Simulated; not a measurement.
**Run report: Cu3Pt, single-point calculation**

The run: single-point calculation of Cu3Pt (Pm-3m, 4 atoms in the cell). Method and program: DFT, PBE, plane waves, PAW, no spin polarisation.

The structure derives from an entry of the Crystallography Open Database. Some settings of this run were made unusual or wrong on purpose. Figures and captions count atoms from 1; the log counts them from 0 in places.

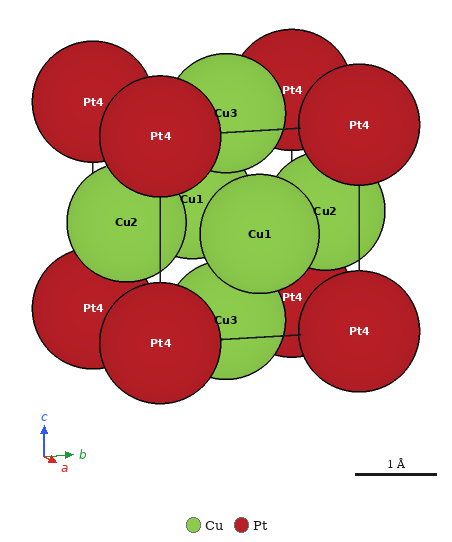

**Figure 1.** The input geometry (spheres-only view of the cell of the calculation, seen slightly off an axis; atoms are numbered from 1 in the order of the input). An atom can appear more than once, as a periodic image.

**Input file**
```yaml
crystal:
  lattice:
    - [2.59699981, 0.0, 0.0]
    - [0.0, 2.59699981, 0.0]
    - [0.0, 0.0, 2.59699981]
  atoms:
    - { symbol: Cu, position: [0.0, 0.5, 0.5] }
    - { symbol: Cu, position: [0.5, 0.0, 0.5] }
    - { symbol: Cu, position: [0.5, 0.5, 0.0] }
    - { symbol: Pt, position: [0.0, 0.0, 0.0] }
basis:
  ecutwfc: 420
  ecutrho_ratio: 4
kpoints:
  mp_grid: { grid: [10, 10, 10] }
hamiltonian:
  xc: pbe
scf:
  occupations: { method: gaussian, width: 0.05 }
  max_iter: 100
output:
  forces: true
  stress: true
```

Run on 4 threads of Arm Neoverse V1, 112 GiB of memory available, shared host.

Run as:
```bash
dft run input.yaml --threads 4 --pin off --max-ram 9216MiB --backend cpu --events-out ev --progress --plain --runs-dir out
```

**The program's output**
```
Engine: dft, aarch64-unknown-linux-gnu
Pseudopotentials: kind: paw
Pseudopotential: Cu, paw, valence charge 19, recommended cutoff 420 eV (normal), Cu.paw
Pseudopotential: Pt, paw, valence charge 18, recommended cutoff 420 eV (normal), Pt.paw
Functional definition: PBE
  parameter kappa = 0.804
  parameter beta = 0.06672455060314922
  exchange = pbe_x(kappa = kappa, mu = beta*pi^2/3)
  correlation = pbe_c(beta = beta)
Crystal: 4 atoms, lattice volume = 17.515 Å³
Basis set: ecut = 420 eV, 341 PW (Γ), exchange–correlation on 36×36×36 points (8 copies of the dense FFT grid, shifted against one another)
Bands: 43, of which v1, the nominal top of the filled ones, is band 38 counted from 1 (37 counted from 0)
Symmetry: 48 space group operations
Space group: Pm-3m (ITA 221), of the structure as read, at distance tolerance 2.6e-5 Å
k-points: 56 of 1000
Non-local potential: Cu, projectors of the file, l = 0: 3, l = 1: 2, l = 2: 3, l = 3: 1
Non-local potential: Pt, projectors of the file, l = 0: 3, l = 1: 2, l = 2: 2, l = 3: 1
PAW form: soft (Blöchl's): semilocal exchange-correlation on the pseudo side does not see the compensation charge
PAW one-centre angular grid: Cu, 590 points (default); XC on 64 Gauss nodes
PAW one-centre angular grid: Pt, 590 points (default); XC on 64 Gauss nodes
Initial density: superposition of atomic densities (neutral atoms: chi_scale 0, normalization atom), corrected by the library's trained network
Initial wavefunctions: pseudopotential atomic-orbital guess
Functional: x = pbe(κ = 0.804, μ = 0.2195149727645171), c = pbe(β = 0.06672455060314922)
SCF iter   1: F=—  HF=-34734.561217 eV  |F-HF|=—  |Δ(HF+E_count)|=         —  Δρ=6.64e0  dr2=5.50e3  ethr=1.77e-3  ⟨swp⟩=29.7  Hψ=24161  notcnv=0  defer=2
preconditioner: auto → Kerker (q_TF=auto, 3.477 Å⁻¹)  [metal: Δε(μ)=0.040 eV  Ē_g=19.863 eV  σ=0.050 eV  W_gap=0.42  n_scr=18 (ndim 8)  ℏωp=38.7 eV  f_vac=0.004  D(μ)=1.56/eV (n_scr^D=18)]
SCF iter   2: F=—  HF=-33139.880788 eV  |F-HF|=—  |Δ(HF+E_count)|=    1.59e3  Δρ=3.82e0  dr2=1.89e3  ethr=1.77e-3  ⟨swp⟩=13.8  Hψ=12274  notcnv=0  defer=99
preconditioner: auto → Resta (q_TF=auto, 3.477 Å⁻¹)  ε∞=2.7  [insulator: Δε(μ)=0.058 eV  Ē_g=47.984 eV  σ=0.050 eV  W_gap=0.58  n_scr=18 (ndim 8)  ℏωp=62.1 eV  f_vac=0.000  D(μ)=1.22/eV (n_scr^D=18)  ε∞_Penn≈2.7]
SCF iter   3: F=—  HF=-32262.672791 eV  |F-HF|=—  |Δ(HF+E_count)|=    8.77e2  Δρ=5.83e-1  dr2=3.56e1  ethr=1.77e-3  ⟨swp⟩=12.5  Hψ=17397  notcnv=0  defer=72
SCF iter   4: F=—  HF=-32281.055162 eV  |F-HF|=—  |Δ(HF+E_count)|=    1.84e1  Δρ=5.46e-1  dr2=1.77e1  ethr=1.77e-3  ⟨swp⟩=10.9  Hψ=11328  notcnv=0  defer=75
SCF iter   5: F=—  HF=-32306.685338 eV  |F-HF|=—  |Δ(HF+E_count)|=    2.56e1  Δρ=3.06e-1  dr2=7.38e0  ethr=1.77e-3  ⟨swp⟩=7.9  Hψ=8635  notcnv=0  defer=73
SCF iter   6: F=—  HF=-32301.724795 eV  |F-HF|=—  |Δ(HF+E_count)|=    4.96e0  Δρ=1.36e-1  dr2=1.54e0  ethr=1.77e-3  ⟨swp⟩=6.3  Hψ=6166  notcnv=0  defer=70
SCF iter   7: F=—  HF=-32300.833647 eV  |F-HF|=—  |Δ(HF+E_count)|=   8.91e-1  Δρ=2.00e-2  dr2=3.27e-2  ethr=1.77e-3  ⟨swp⟩=5.2  Hψ=5304  notcnv=0  defer=71
SCF iter   8: F=—  HF=-32300.812690 eV  |F-HF|=—  |Δ(HF+E_count)|=   2.10e-2  Δρ=1.80e-3  dr2=3.30e-4  ethr=4.36e-5  ⟨swp⟩=5.6  Hψ=6623  notcnv=0  defer=68
SCF iter   9: F=—  HF=-32300.812717 eV  |F-HF|=—  |Δ(HF+E_count)|=   2.72e-5  Δρ=4.13e-4  dr2=1.64e-5  ethr=4.40e-7  ⟨swp⟩=3.3  Hψ=5363  notcnv=0  defer=64
SCF iter  10: F=—  HF=-32300.812743 eV  |F-HF|=—  |Δ(HF+E_count)|=   2.57e-5  Δρ=4.24e-5  dr2=2.74e-7  ethr=2.19e-8  ⟨swp⟩=2.9  Hψ=4952  notcnv=0  defer=63
SCF iter  11: F=-32300.812743 eV  HF=-32300.812743 eV  |F-HF|=7.96e-9  |Δ(HF+E_count)|=   1.27e-8  Δρ=8.05e-6  dr2=9.72e-9  ethr=1.33e-10  ⟨swp⟩=20.3  Hψ=21008  notcnv=0
SCF 1 converged in 11 iterations: F = -32300.812743 eV  dr2 = 9.72e-9
  greatest PAW one-centre occupation: 1.039 electrons in one spin orbital (limit 2), on the Pt atom at site 3 (counted from 0), in its partial waves of l = 1
```

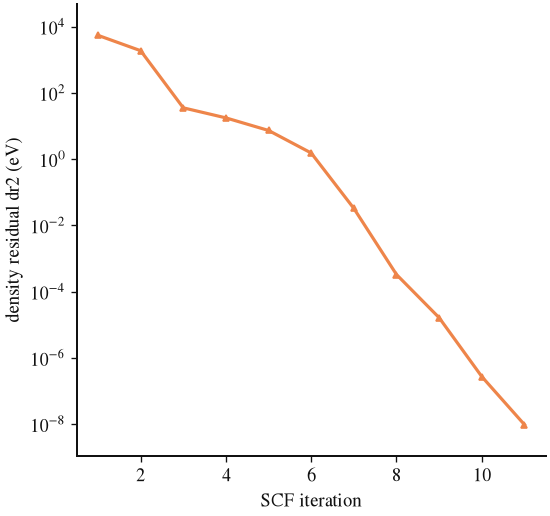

**Figure 2.** Convergence of the self-consistent field: density residual dr2 against the SCF iteration. The residual falls at every step.

```
SCF converged after 11 iterations
Free energy (F): -32300.812743 eV
Harris-Foulkes:  -32300.812743 eV  (|F-HF|=7.96e-9)
Internal energy: -32300.812512 eV  (E = F + TS)
E sigma→0 (E₀):  -32300.812627 eV
Entropy (-TS):   -0.000231 eV (-0.058 meV/atom)
Fermi energy:    64.935505 eV
--- Per-component energies (eV) ---
  E_band       = 1657.227172
  E_kinetic    = 1742.647101
  E_local      = -6115.615974  (includes V_loc(G=0)·N_el)
  E_nonlocal   = 1605.079344
  E_hartree    = 3489.953086
  E_xc         = -584.465606
  E_vxc        = -722.556513  (∫ρ·V_xc dr)
  E_paw        = -14559.025570  (= ΣΔE_a)
  E_vpaw       = -1832.236613  (= ΣTr[D̂ρ^β])
  E_aug_tail   = 0.000747  (compensation charges beyond the density's cutoff)
  E_ewald      = -17879.385639
  E_smearing   = -0.000231  (= −TS)
  E_closure    = -0.000000  (closes the sum)
  Σ components = -32300.812743   (vs F -32300.812743, Δ=0.00e0)
--- Forces (eV/Å), atoms counted from 1 ---
  atom   1  Cu     0.00000000     0.00000000    -0.00000000
  atom   2  Cu     0.00000000    -0.00000000    -0.00000000
  atom   3  Cu     0.00000000     0.00000000    -0.00000000
  atom   4  Pt    -0.00000000     0.00000000    -0.00000000
  max |Σ_I F_I| component: 7.57e-29 eV/Å
--- Stress (GPa, compression-positive) ---
     2537.897199       0.000000       0.000000
       -0.000000    2537.897199       0.000000
        0.000000       0.000000    2537.897199
  P = ⅓ Tr σ = 2537.8972 GPa (25378.972 kbar)
```

**Outcome**

- outcome: converged
- space group (tolerance 0.01 Å): Pm-3m (221)
- electrons treated: 75
- free energy: −32300.8127 eV
- Fermi energy: 64.936 eV
- pressure: 2537.90 GPa
- largest force (length of the vector): under 0.001 eV/Å
- wall time: 2.7 s (CPU time 9.1 s)
- peak memory: 0.34 GiB

A setting was made wrong on purpose: a lattice far too small (`crystal.lattice`). The atoms are squeezed together and the pressure is enormous. The run converged all the same; its numbers are those of the faulty input and shouldn't be used.
